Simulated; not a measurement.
Cu3Sn: geometry relaxation (part 1 of 2)

The run: geometry relaxation of Cu3Sn (Pmmn, 8 atoms in the cell). Method and program: DFT r2SCAN, scalar-relativistic, plane waves, PAW, no spin polarisation.

The structure derives from an entry of the Crystallography Open Database.

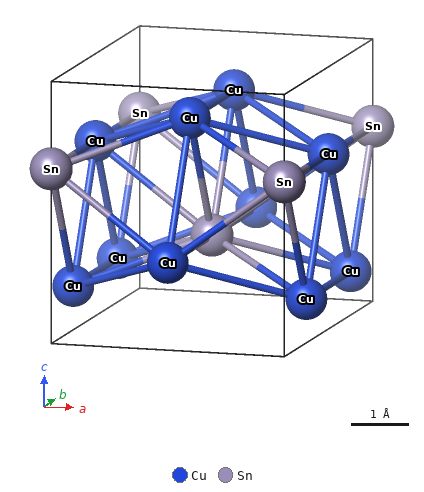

*The structure as given in the input (ball-and-stick view of the cell of the calculation, seen slightly off an axis). An atom can appear more than once, as a periodic image.*

**Input**
```yaml
crystal:
  lattice:
    - [4.32, 0.0, 0.0]
    - [0.0, 5.49, 0.0]
    - [0.0, 0.0, 4.74]
  atoms:
    - { symbol: Cu, position: [0.5, 0.0, 0.333] }
    - { symbol: Cu, position: [0.0, 0.5, 0.667] }
    - { symbol: Cu, position: [0.0, 0.25, 0.167] }
    - { symbol: Cu, position: [0.0, 0.75, 0.167] }
    - { symbol: Cu, position: [0.5, 0.75, 0.833] }
    - { symbol: Cu, position: [0.5, 0.25, 0.833] }
    - { symbol: Sn, position: [0.0, 0.0, 0.667] }
    - { symbol: Sn, position: [0.5, 0.5, 0.333] }
basis:
  ecutwfc: 500
kpoints:
  mp_grid: { grid: [8, 8, 8] }
hamiltonian:
  xc: r2scan
scf:
  occupations: { method: gaussian, width: 0.1 }
output:
  forces: true
  stress: true
  eigenvalues: true
relax:
  adjacent_minimum: "off"
  f_tol: 0.005
  max_steps: 80
  cell: { stress_tol: 0.05 }
```

Hardware: 2 threads of Arm Neoverse V2, 24 GiB of memory available, shared host.

Command:
```bash
dft run input.yaml --threads 2 --pin off --max-ram 5120MiB --backend cpu --events-out ev --progress --plain --runs-dir out
```

**Output**
```
Engine: dft, aarch64-unknown-linux-gnu
Pseudopotentials: kind: paw
Pseudopotential: Cu, paw, valence charge 19, recommended cutoff 500 eV (meta_gga), Cu.paw
Pseudopotential: Sn, paw, valence charge 14, recommended cutoff 500 eV (meta_gga), Sn.paw
Functional definition: r2SCAN
  parameter k0 = 0.174
  parameter k1 = 0.065
  parameter a1 = 4.9479
  exchange = r2scan_x(k0 = k0, k1 = k1, a1 = a1)
  correlation = r2scan_c
Crystal: 8 atoms, lattice volume = 112.418 Å³
Basis set: ecut = 500 eV, 2843 PW (Γ), exchange–correlation on 128×180×144 points (64 copies of the dense FFT grid, shifted against one another)
Bands: 86, of which v1, the nominal top of the filled ones, is band 71 counted from 1 (70 counted from 0)
Symmetry: 8 space group operations
Space group: Pmmn (ITA 59), of the structure as read, at distance tolerance 4.8e-5 Å
k-points: 125 of 512
Non-local potential: Cu, projectors of the file, l = 0: 3, l = 1: 2, l = 2: 3, l = 3: 1
Non-local potential: Sn, projectors of the file, l = 0: 2, l = 1: 2, l = 2: 2, l = 3: 2
PAW form: soft (Blöchl's): semilocal exchange-correlation on the pseudo side does not see the compensation charge
PAW frozen core: Cu, regenerated for the run's functional (the file was generated under x = pbe(κ = 0.804, μ = 0.2195149727645171), c = pbe(β = 0.06672455060314922))
PAW frozen core: Sn, regenerated for the run's functional (the file was generated under x = pbe(κ = 0.804, μ = 0.2195149727645171), c = pbe(β = 0.06672455060314922))
PAW one-centre angular grid: Cu, 590 points (default); XC on 160 Gauss nodes
PAW one-centre angular grid: Sn, 590 points (default); XC on 249 of its mesh's 2787 points in the sphere
Initial density: superposition of atomic densities (neutral atoms: chi_scale 0, normalization atom), corrected by the library's trained network
Initial wavefunctions: pseudopotential atomic-orbital guess
Functional: x = r2scan, c = r2scan; τ floored in thin density (d = 2e-4 eV/Å³)
SCF iter   1: F=—  HF=-51864.471362 eV  |F-HF|=—  |Δ(HF+E_count)|=         —  Δρ=3.46e-2  dr2=7.93e-1  dr2_τ=8.63e-3  ethr=1.77e-3  ⟨swp⟩=5.2  Hψ=37996  notcnv=0  defer=418
preconditioner: auto → Kerker (q_TF=auto, 2.837 Å⁻¹)  [metal: Δε(μ)=0.010 eV  Ē_g=13.914 eV  σ=0.100 eV  W_gap=0.05  n_scr=38 (ndim 8)  ℏωp=34.0 eV  f_vac=0.000  D(μ)=2.35/eV (n_scr^D=14)]
SCF iter   2: F=—  HF=-51864.419157 eV  |F-HF|=—  |Δ(HF+E_count)|=   5.22e-2  Δρ=1.30e-2  dr2=7.74e-2  dr2_τ=6.96e-3  ethr=5.58e-4  ⟨swp⟩=2.0  Hψ=17361  notcnv=0  defer=1048
SCF iter   3: F=—  HF=-51864.360257 eV  |F-HF|=—  |Δ(HF+E_count)|=   5.89e-2  Δρ=7.27e-3  dr2=4.55e-2  dr2_τ=2.61e-4  ethr=5.45e-5  ⟨swp⟩=2.0  Hψ=19404  notcnv=0  defer=1048
SCF iter   4: F=—  HF=-51864.348842 eV  |F-HF|=—  |Δ(HF+E_count)|=   1.14e-2  Δρ=1.02e-3  dr2=1.10e-3  dr2_τ=3.24e-5  ethr=3.21e-5  ⟨swp⟩=1.1  Hψ=12358  notcnv=0  defer=1048
SCF iter   5: F=—  HF=-51864.350065 eV  |F-HF|=—  |Δ(HF+E_count)|=   1.22e-3  Δρ=6.28e-4  dr2=3.33e-4  dr2_τ=4.94e-6  ethr=7.71e-7  ⟨swp⟩=2.0  Hψ=18704  notcnv=0  defer=1048
SCF iter   6: F=—  HF=-51864.350134 eV  |F-HF|=—  |Δ(HF+E_count)|=   6.87e-5  Δρ=5.21e-4  dr2=1.91e-4  dr2_τ=1.70e-6  ethr=2.35e-7  ⟨swp⟩=2.0  Hψ=18576  notcnv=0  defer=1048
SCF iter   7: F=—  HF=-51864.350111 eV  |F-HF|=—  |Δ(HF+E_count)|=   2.27e-5  Δρ=1.57e-4  dr2=2.57e-5  dr2_τ=2.86e-7  ethr=1.35e-7  ⟨swp⟩=2.0  Hψ=13153  notcnv=0  defer=1048
SCF iter   8: F=—  HF=-51864.350114 eV  |F-HF|=—  |Δ(HF+E_count)|=   2.91e-6  Δρ=5.53e-5  dr2=2.65e-6  dr2_τ=4.60e-8  ethr=1.81e-8  ⟨swp⟩=2.0  Hψ=14320  notcnv=0  defer=1048
SCF iter   9: F=—  HF=-51864.350115 eV  |F-HF|=—  |Δ(HF+E_count)|=   9.66e-7  Δρ=1.14e-5  dr2=1.78e-7  dr2_τ=2.26e-9  ethr=1.87e-9  ⟨swp⟩=2.0  Hψ=14322  notcnv=0  defer=1048
SCF iter  10: F=-51864.350115 eV  HF=-51864.350115 eV  |F-HF|=1.92e-8  |Δ(HF+E_count)|=   1.46e-7  Δρ=5.08e-6  dr2=3.30e-8  dr2_τ=1.57e-10  ethr=7.04e-11  ⟨swp⟩=9.4  Hψ=48629  notcnv=0
SCF 1 converged in 10 iterations: F = -51864.350115 eV  dr2 = 3.30e-8
  greatest PAW one-centre occupation: 1.000 electrons in one spin orbital (limit 2), on the Cu atom at site 1 (counted from 0), in its partial waves of l = 0
relax step   1: F+E_penalty+E_count = -51864.35011534 eV  Δ(F+E_penalty+E_count) = +0.000e0 eV  max|allowed force component| = 5.097e-1 eV/Å  Δτ_max = 0.0000 Å  P = -0.320 GPa  Ω = 112.418 Å³  (10 SCF iters, dr2 threshold 1.00e-7 eV, accepted)
Crystal: 8 atoms, lattice volume = 112.076 Å³
Basis set: ecut = 500 eV, 2859 PW (Γ), exchange–correlation on 128×180×144 points (64 copies of the dense FFT grid, shifted against one another)
Initial density: handed on by an earlier stage of this run
Initial wavefunctions: those handed on with the density
iter 1 solved again at ethr=1.59e-5 eV; its pass at ethr=3.10e-3 eV (dr2=2.26e-2 eV) is discarded
SCF iter   1: F=—  HF=-51864.130477 eV  |F-HF|=—  |Δ(HF+E_count)|=         —  Δρ=4.77e-3  dr2=2.32e-2  dr2_τ=3.59e-1  ethr=1.59e-5  ⟨swp⟩=1.7  Hψ=45047  notcnv=0
preconditioner: auto → Kerker (q_TF=auto, 2.838 Å⁻¹)  [metal: Δε(μ)=0.015 eV  Ē_g=13.776 eV  σ=0.100 eV  W_gap=0.09  n_scr=38 (ndim 8)  ℏωp=34.0 eV  f_vac=0.000  D(μ)=2.28/eV (n_scr^D=14)]
SCF iter   2: F=—  HF=-51864.408069 eV  |F-HF|=—  |Δ(HF+E_count)|=   2.78e-1  Δρ=1.93e-3  dr2=2.84e-3  dr2_τ=3.07e-4  ethr=1.59e-5  ⟨swp⟩=2.0  Hψ=21500  notcnv=0
SCF iter   3: F=—  HF=-51864.408508 eV  |F-HF|=—  |Δ(HF+E_count)|=   4.39e-4  Δρ=1.40e-3  dr2=1.50e-3  dr2_τ=1.21e-5  ethr=2.00e-6  ⟨swp⟩=2.0  Hψ=14754  notcnv=0
SCF iter   4: F=—  HF=-51864.408734 eV  |F-HF|=—  |Δ(HF+E_count)|=   2.26e-4  Δρ=1.19e-3  dr2=1.28e-3  dr2_τ=1.26e-5  ethr=1.06e-6  ⟨swp⟩=2.0  Hψ=16873  notcnv=0
SCF iter   5: F=—  HF=-51864.408612 eV  |F-HF|=—  |Δ(HF+E_count)|=   1.23e-4  Δρ=3.16e-4  dr2=1.48e-4  dr2_τ=2.37e-6  ethr=8.99e-7  ⟨swp⟩=2.0  Hψ=14722  notcnv=0
SCF iter   6: F=—  HF=-51864.408613 eV  |F-HF|=—  |Δ(HF+E_count)|=   1.69e-6  Δρ=2.67e-4  dr2=1.06e-4  dr2_τ=1.00e-6  ethr=1.04e-7  ⟨swp⟩=2.0  Hψ=14719  notcnv=0
SCF iter   7: F=—  HF=-51864.408600 eV  |F-HF|=—  |Δ(HF+E_count)|=   1.37e-5  Δρ=7.53e-5  dr2=1.64e-5  dr2_τ=6.37e-8  ethr=7.44e-8  ⟨swp⟩=2.1  Hψ=14058  notcnv=0
SCF iter   8: F=—  HF=-51864.408599 eV  |F-HF|=—  |Δ(HF+E_count)|=   7.78e-7  Δρ=3.66e-5  dr2=1.61e-6  dr2_τ=2.86e-8  ethr=1.15e-8  ⟨swp⟩=2.0  Hψ=15376  notcnv=0
SCF iter   9: F=-51864.408599 eV  HF=-51864.408599 eV  |F-HF|=3.91e-7  |Δ(HF+E_count)|=   1.99e-7  Δρ=1.71e-5  dr2=6.56e-7  dr2_τ=2.72e-9  ethr=5.63e-10  ⟨swp⟩=5.3  Hψ=42209  notcnv=0
SCF 2 converged in 9 iterations: F = -51864.408599 eV  dr2 = 6.56e-7
relax step   2: F+E_penalty+E_count = -51864.40859864 eV  Δ(F+E_penalty+E_count) = -5.848e-2 eV  max|allowed force component| = 3.037e-1 eV/Å  Δτ_max = 0.0438 Å  P = -0.133 GPa  Ω = 112.076 Å³  energy of the carried Pulay correction = +1.455e-4 eV  (9 SCF iters, dr2 threshold 8.00e-7 eV, accepted)
Crystal: 8 atoms, lattice volume = 111.501 Å³
Basis set: ecut = 500 eV, 2835 PW (Γ), exchange–correlation on 128×180×144 points (64 copies of the dense FFT grid, shifted against one another)
iter 1 solved again at ethr=2.99e-5 eV; its pass at ethr=3.10e-3 eV (dr2=4.25e-2 eV) is discarded
SCF iter   1: F=—  HF=-51863.698481 eV  |F-HF|=—  |Δ(HF+E_count)|=         —  Δρ=8.02e-3  dr2=4.48e-2  dr2_τ=1.10e0  ethr=2.99e-5  ⟨swp⟩=2.0  Hψ=41877  notcnv=0
preconditioner: auto → Kerker (q_TF=auto, 2.840 Å⁻¹)  [metal: Δε(μ)=0.030 eV  Ē_g=13.805 eV  σ=0.100 eV  W_gap=0.16  n_scr=38 (ndim 8)  ℏωp=34.1 eV  f_vac=0.000  D(μ)=2.17/eV (n_scr^D=14)]
SCF iter   2: F=—  HF=-51864.446345 eV  |F-HF|=—  |Δ(HF+E_count)|=   7.48e-1  Δρ=3.50e-3  dr2=8.95e-3  dr2_τ=6.82e-4  ethr=2.99e-5  ⟨swp⟩=2.1  Hψ=21511  notcnv=0
SCF iter   3: F=—  HF=-51864.446920 eV  |F-HF|=—  |Δ(HF+E_count)|=   5.75e-4  Δρ=2.30e-3  dr2=3.92e-3  dr2_τ=3.02e-5  ethr=6.30e-6  ⟨swp⟩=2.0  Hψ=15932  notcnv=0
SCF iter   4: F=—  HF=-51864.448111 eV  |F-HF|=—  |Δ(HF+E_count)|=   1.19e-3  Δρ=2.38e-3  dr2=4.11e-3  dr2_τ=4.38e-5  ethr=2.76e-6  ⟨swp⟩=2.0  Hψ=19108  notcnv=0
SCF iter   5: F=—  HF=-51864.447322 eV  |F-HF|=—  |Δ(HF+E_count)|=   7.89e-4  Δρ=4.45e-4  dr2=2.97e-4  dr2_τ=3.77e-6  ethr=2.76e-6  ⟨swp⟩=2.0  Hψ=16893  notcnv=0
SCF iter   6: F=—  HF=-51864.447386 eV  |F-HF|=—  |Δ(HF+E_count)|=   6.33e-5  Δρ=6.73e-4  dr2=3.47e-4  dr2_τ=2.60e-6  ethr=2.09e-7  ⟨swp⟩=2.0  Hψ=15088  notcnv=0  defer=1
SCF iter   7: F=—  HF=-51864.447316 eV  |F-HF|=—  |Δ(HF+E_count)|=   6.97e-5  Δρ=1.51e-4  dr2=4.03e-5  dr2_τ=1.08e-7  ethr=2.09e-7  ⟨swp⟩=2.0  Hψ=14818  notcnv=0  defer=1
SCF iter   8: F=—  HF=-51864.447314 eV  |F-HF|=—  |Δ(HF+E_count)|=   1.99e-6  Δρ=6.49e-5  dr2=5.20e-6  dr2_τ=8.30e-8  ethr=2.84e-8  ⟨swp⟩=2.0  Hψ=15344  notcnv=0  defer=1
SCF iter   9: F=—  HF=-51864.447314 eV  |F-HF|=—  |Δ(HF+E_count)|=   5.17e-7  Δρ=3.97e-5  dr2=2.79e-6  dr2_τ=8.89e-9  ethr=3.66e-9  ⟨swp⟩=2.1  Hψ=17105  notcnv=0  defer=1
SCF iter  10: F=-51864.447314 eV  HF=-51864.447314 eV  |F-HF|=1.37e-7  |Δ(HF+E_count)|=   4.41e-7  Δρ=1.43e-5  dr2=1.99e-7  dr2_τ=3.04e-9  ethr=5.63e-10  ⟨swp⟩=3.5  Hψ=38298  notcnv=0
SCF 3 converged in 10 iterations: F = -51864.447314 eV  dr2 = 1.99e-7
relax step   3: F+E_penalty+E_count = -51864.44731384 eV  Δ(F+E_penalty+E_count) = -3.872e-2 eV  max|allowed force component| = 1.054e-1 eV/Å  Δτ_max = 0.0812 Å  P = +0.619 GPa  Ω = 111.501 Å³  energy of the carried Pulay correction = +3.917e-4 eV  (10 SCF iters, dr2 threshold 8.00e-7 eV, accepted)
Crystal: 8 atoms, lattice volume = 113.659 Å³
Basis set: ecut = 500 eV, 2879 PW (Γ), exchange–correlation on 128×180×144 points (64 copies of the dense FFT grid, shifted against one another)
iter 1 solved again at ethr=3.51e-5 eV; its pass at ethr=3.10e-3 eV (dr2=4.98e-2 eV) is discarded
SCF iter   1: F=—  HF=-51864.150366 eV  |F-HF|=—  |Δ(HF+E_count)|=         —  Δρ=7.97e-3  dr2=4.99e-2  dr2_τ=4.19e-1  ethr=3.51e-5  ⟨swp⟩=2.1  Hψ=44984  notcnv=0
preconditioner: auto → Kerker (q_TF=auto, 2.831 Å⁻¹)  [metal: Δε(μ)=0.018 eV  Ē_g=13.691 eV  σ=0.100 eV  W_gap=0.10  n_scr=38 (ndim 8)  ℏωp=33.8 eV  f_vac=0.000  D(μ)=2.53/eV (n_scr^D=18)]
SCF iter   2: F=—  HF=-51864.453917 eV  |F-HF|=—  |Δ(HF+E_count)|=   3.04e-1  Δρ=5.15e-3  dr2=1.38e-2  dr2_τ=5.69e-4  ethr=3.51e-5  ⟨swp⟩=2.0  Hψ=21502  notcnv=0
SCF iter   3: F=—  HF=-51864.450113 eV  |F-HF|=—  |Δ(HF+E_count)|=   3.80e-3  Δρ=2.14e-3  dr2=3.95e-3  dr2_τ=6.90e-5  ethr=9.72e-6  ⟨swp⟩=2.0  Hψ=15869  notcnv=0  defer=1
SCF iter   4: F=—  HF=-51864.450169 eV  |F-HF|=—  |Δ(HF+E_count)|=   5.53e-5  Δρ=1.17e-3  dr2=1.14e-3  dr2_τ=1.38e-5  ethr=2.78e-6  ⟨swp⟩=1.7  Hψ=13998  notcnv=0  defer=1
SCF iter   5: F=—  HF=-51864.450760 eV  |F-HF|=—  |Δ(HF+E_count)|=   5.91e-4  Δρ=1.18e-3  dr2=9.38e-4  dr2_τ=5.91e-6  ethr=8.00e-7  ⟨swp⟩=2.0  Hψ=17393  notcnv=0  defer=1
SCF iter   6: F=—  HF=-51864.450654 eV  |F-HF|=—  |Δ(HF+E_count)|=   1.06e-4  Δρ=6.57e-4  dr2=3.17e-4  dr2_τ=2.44e-6  ethr=6.61e-7  ⟨swp⟩=2.0  Hψ=18618  notcnv=0  defer=1
SCF iter   7: F=—  HF=-51864.450621 eV  |F-HF|=—  |Δ(HF+E_count)|=   3.25e-5  Δρ=2.01e-4  dr2=3.60e-5  dr2_τ=4.37e-7  ethr=2.23e-7  ⟨swp⟩=2.3  Hψ=13437  notcnv=0  defer=1
SCF iter   8: F=—  HF=-51864.450625 eV  |F-HF|=—  |Δ(HF+E_count)|=   3.43e-6  Δρ=6.25e-5  dr2=5.18e-6  dr2_τ=5.18e-8  ethr=2.54e-8  ⟨swp⟩=2.0  Hψ=14592  notcnv=0  defer=1
SCF iter   9: F=—  HF=-51864.450624 eV  |F-HF|=—  |Δ(HF+E_count)|=   1.23e-7  Δρ=2.82e-5  dr2=1.46e-6  dr2_τ=7.04e-9  ethr=3.65e-9  ⟨swp⟩=2.0  Hψ=14604  notcnv=0  defer=1
SCF iter  10: F=-51864.450624 eV  HF=-51864.450624 eV  |F-HF|=4.45e-8  |Δ(HF+E_count)|=   2.43e-7  Δρ=9.66e-6  dr2=1.48e-7  dr2_τ=2.38e-9  ethr=5.63e-10  ⟨swp⟩=7.0  Hψ=43664  notcnv=0
SCF 4 converged in 10 iterations: F = -51864.450624 eV  dr2 = 1.48e-7
relax step   4: F+E_penalty+E_count = -51864.45062411 eV  Δ(F+E_penalty+E_count) = -3.310e-3 eV  max|allowed force component| = 5.275e-2 eV/Å  Δτ_max = 0.0425 Å  P = -1.530 GPa  Ω = 113.659 Å³  energy of the carried Pulay correction = -5.255e-4 eV  (10 SCF iters, dr2 threshold 8.00e-7 eV, accepted)
Crystal: 8 atoms, lattice volume = 112.231 Å³
Basis set: ecut = 500 eV, 2865 PW (Γ), exchange–correlation on 128×180×144 points (64 copies of the dense FFT grid, shifted against one another)
iter 1 solved again at ethr=1.13e-5 eV; its pass at ethr=3.10e-3 eV (dr2=1.61e-2 eV) is discarded
SCF iter   1: F=—  HF=-51864.432146 eV  |F-HF|=—  |Δ(HF+E_count)|=         —  Δρ=4.76e-3  dr2=1.56e-2  dr2_τ=2.27e-2  ethr=1.13e-5  ⟨swp⟩=2.0  Hψ=43207  notcnv=0
preconditioner: auto → Kerker (q_TF=auto, 2.837 Å⁻¹)  [metal: Δε(μ)=0.012 eV  Ē_g=13.732 eV  σ=0.100 eV  W_gap=0.07  n_scr=38 (ndim 8)  ℏωp=34.0 eV  f_vac=0.000  D(μ)=2.60/eV (n_scr^D=18)]
SCF iter   2: F=—  HF=-51864.460427 eV  |F-HF|=—  |Δ(HF+E_count)|=   2.83e-2  Δρ=3.05e-3  dr2=4.55e-3  dr2_τ=1.46e-4  ethr=1.10e-5  ⟨swp⟩=2.0  Hψ=19492  notcnv=0
SCF iter   3: F=—  HF=-51864.458652 eV  |F-HF|=—  |Δ(HF+E_count)|=   1.77e-3  Δρ=6.28e-4  dr2=3.22e-4  dr2_τ=5.63e-6  ethr=3.21e-6  ⟨swp⟩=2.0  Hψ=14995  notcnv=0
SCF iter   4: F=—  HF=-51864.458684 eV  |F-HF|=—  |Δ(HF+E_count)|=   3.22e-5  Δρ=2.99e-4  dr2=7.40e-5  dr2_τ=1.75e-6  ethr=2.27e-7  ⟨swp⟩=2.0  Hψ=14923  notcnv=0
SCF iter   5: F=—  HF=-51864.458764 eV  |F-HF|=—  |Δ(HF+E_count)|=   7.94e-5  Δρ=4.22e-4  dr2=1.09e-4  dr2_τ=6.75e-7  ethr=5.21e-8  ⟨swp⟩=2.0  Hψ=19219  notcnv=0
SCF iter   6: F=—  HF=-51864.458759 eV  |F-HF|=—  |Δ(HF+E_count)|=   4.30e-6  Δρ=2.93e-4  dr2=5.83e-5  dr2_τ=3.97e-7  ethr=5.21e-8  ⟨swp⟩=2.0  Hψ=15210  notcnv=0
SCF iter   7: F=—  HF=-51864.458751 eV  |F-HF|=—  |Δ(HF+E_count)|=   8.61e-6  Δρ=5.01e-5  dr2=2.15e-6  dr2_τ=1.77e-8  ethr=4.11e-8  ⟨swp⟩=2.0  Hψ=14337  notcnv=0
SCF iter   8: F=—  HF=-51864.458752 eV  |F-HF|=—  |Δ(HF+E_count)|=   6.42e-7  Δρ=3.84e-5  dr2=8.72e-7  dr2_τ=3.97e-9  ethr=5.63e-10  ⟨swp⟩=5.2  Hψ=42157  notcnv=0
SCF iter   9: F=-51864.458751 eV  HF=-51864.458751 eV  |F-HF|=5.78e-8  |Δ(HF+E_count)|=   1.84e-8  Δρ=1.20e-5  dr2=8.95e-8  dr2_τ=9.93e-10  ethr=5.63e-10  ⟨swp⟩=3.4  Hψ=29285  notcnv=0
SCF 5 converged in 9 iterations: F = -51864.458751 eV  dr2 = 8.95e-8
relax step   5: F+E_penalty+E_count = -51864.45875144 eV  Δ(F+E_penalty+E_count) = -8.127e-3 eV  max|allowed force component| = 7.879e-3 eV/Å  Δτ_max = 0.0099 Å  P = +0.068 GPa  Ω = 112.231 Å³  energy of the carried Pulay correction = +7.970e-5 eV  (9 SCF iters, dr2 threshold 8.00e-7 eV, accepted)
Crystal: 8 atoms, lattice volume = 112.271 Å³
iter 1 solved again at ethr=1.23e-7 eV; its pass at ethr=3.10e-3 eV (dr2=1.74e-4 eV) is discarded
SCF iter   1: F=—  HF=-51864.456231 eV  |F-HF|=—  |Δ(HF+E_count)|=         —  Δρ=4.74e-4  dr2=1.71e-4  dr2_τ=3.23e-3  ethr=1.23e-7  ⟨swp⟩=2.4  Hψ=41220  notcnv=0
preconditioner: auto → Kerker (q_TF=auto, 2.837 Å⁻¹)  [metal: Δε(μ)=0.013 eV  Ē_g=13.750 eV  σ=0.100 eV  W_gap=0.07  n_scr=38 (ndim 8)  ℏωp=34.0 eV  f_vac=0.000  D(μ)=2.60/eV (n_scr^D=18)]
SCF iter   2: F=—  HF=-51864.458847 eV  |F-HF|=—  |Δ(HF+E_count)|=   2.62e-3  Δρ=2.42e-4  dr2=4.30e-5  dr2_τ=3.16e-6  ethr=1.20e-7  ⟨swp⟩=2.0  Hψ=19643  notcnv=0
SCF iter   3: F=—  HF=-51864.458827 eV  |F-HF|=—  |Δ(HF+E_count)|=   1.95e-5  Δρ=1.65e-4  dr2=2.04e-5  dr2_τ=1.79e-7  ethr=3.03e-8  ⟨swp⟩=2.0  Hψ=14793  notcnv=0
SCF iter   4: F=—  HF=-51864.458828 eV  |F-HF|=—  |Δ(HF+E_count)|=   7.74e-7  Δρ=1.10e-4  dr2=9.87e-6  dr2_τ=1.01e-7  ethr=1.43e-8  ⟨swp⟩=2.0  Hψ=14724  notcnv=0
SCF iter   5: F=—  HF=-51864.458829 eV  |F-HF|=—  |Δ(HF+E_count)|=   1.00e-6  Δρ=5.18e-5  dr2=2.30e-6  dr2_τ=2.09e-8  ethr=6.95e-9  ⟨swp⟩=2.0  Hψ=16911  notcnv=0
SCF iter   6: F=—  HF=-51864.458829 eV  |F-HF|=—  |Δ(HF+E_count)|=   2.77e-7  Δρ=2.97e-5  dr2=7.60e-7  dr2_τ=8.71e-9  ethr=1.62e-9  ⟨swp⟩=2.0  Hψ=14907  notcnv=0
SCF iter   7: F=—  HF=-51864.458829 eV  |F-HF|=—  |Δ(HF+E_count)|=   6.69e-8  Δρ=1.13e-5  dr2=1.63e-7  dr2_τ=1.02e-9  ethr=5.35e-10  ⟨swp⟩=2.1  Hψ=16436  notcnv=0
SCF iter   8: F=-51864.458829 eV  HF=-51864.458829 eV  |F-HF|=1.98e-8  |Δ(HF+E_count)|=   2.35e-9  Δρ=4.00e-6  dr2=2.86e-8  dr2_τ=1.71e-10  ethr=3.06e-11  ⟨swp⟩=2.8  Hψ=38279  notcnv=0
SCF 6 converged in 8 iterations: F = -51864.458829 eV  dr2 = 2.86e-8
relax step   6: F+E_penalty+E_count = -51864.45882859 eV  Δ(F+E_penalty+E_count) = -7.715e-5 eV  max|allowed force component| = 1.779e-3 eV/Å  Δτ_max = 0.0034 Å  P = -0.003 GPa  Ω = 112.271 Å³  energy of the carried Pulay correction = +6.252e-5 eV  (8 SCF iters, dr2 threshold 4.34e-8 eV, accepted)
Basis set: ecut = 500 eV, 2865 PW (Γ), exchange–correlation on 128×160×144 points (64 copies of the dense FFT grid, shifted against one another)
Initial wavefunctions: pseudopotential atomic-orbital guess (no wavefunctions were taken with the density)
iter 1 solved again at ethr=1.44e-8 eV; its pass at ethr=3.10e-3 eV (dr2=2.04e-5 eV) is discarded
SCF iter   1: F=—  HF=-51864.458745 eV  |F-HF|=—  |Δ(HF+E_count)|=         —  Δρ=1.35e-4  dr2=5.05e-7  dr2_τ=5.10e-7  ethr=1.44e-8  ⟨swp⟩=3.8  Hψ=68023  notcnv=0
preconditioner: auto → Kerker (q_TF=auto, 2.837 Å⁻¹)  [metal: Δε(μ)=0.014 eV  Ē_g=13.750 eV  σ=0.100 eV  W_gap=0.08  n_scr=38 (ndim 8)  ℏωp=34.0 eV  f_vac=0.000  D(μ)=2.59/eV (n_scr^D=18)]
SCF iter   2: F=—  HF=-51864.458835 eV  |F-HF|=—  |Δ(HF+E_count)|=   9.01e-5  Δρ=6.87e-5  dr2=1.38e-7  dr2_τ=1.36e-6  ethr=3.55e-10  ⟨swp⟩=2.0  Hψ=15547  notcnv=0
SCF iter   3: F=—  HF=-51864.458874 eV  |F-HF|=—  |Δ(HF+E_count)|=   3.94e-5  Δρ=1.29e-5  dr2=8.67e-8  dr2_τ=6.33e-9  ethr=9.68e-11  ⟨swp⟩=2.1  Hψ=18216  notcnv=0
SCF iter   4: F=—  HF=-51864.458874 eV  |F-HF|=—  |Δ(HF+E_count)|=   1.28e-7  Δρ=2.29e-6  dr2=3.42e-9  dr2_τ=2.73e-10  ethr=6.11e-11  ⟨swp⟩=2.0  Hψ=15035  notcnv=0
SCF iter   5: F=—  HF=-51864.458874 eV  |F-HF|=—  |Δ(HF+E_count)|=   8.55e-9  Δρ=7.51e-7  dr2=5.55e-10  dr2_τ=4.84e-11  ethr=2.41e-12  ⟨swp⟩=2.0  Hψ=17186  notcnv=0
SCF iter   6: F=—  HF=-51864.458874 eV  |F-HF|=—  |Δ(HF+E_count)|=  7.20e-10  Δρ=1.30e-6  dr2=1.21e-9  dr2_τ=1.19e-11  ethr=1.00e-12  ⟨swp⟩=2.0  Hψ=15380  notcnv=0  recentre
SCF iter   7: F=-51864.458874 eV  HF=-51864.458874 eV  |F-HF|=1.09e-10  |Δ(HF+E_count)|=  2.55e-10  Δρ=2.66e-7  dr2=4.99e-11  dr2_τ=5.45e-12  ethr=1.00e-12  ⟨swp⟩=3.2  Hψ=38045  notcnv=0
SCF 7 converged in 7 iterations: F = -51864.458874 eV  dr2 = 4.99e-11
relax step   7: F+E_penalty+E_count = -51864.45887421 eV  Δ(F+E_penalty+E_count) = -4.562e-5 eV  max|allowed force component| = 1.791e-3 eV/Å  Δτ_max = 0.0000 Å  P = -0.006 GPa  Ω = 112.271 Å³  stress off target by 2.41e-2 GPa  SCF on the basis re-selected at this cell (its energy is not comparable with the rows above)  (7 SCF iters)
```
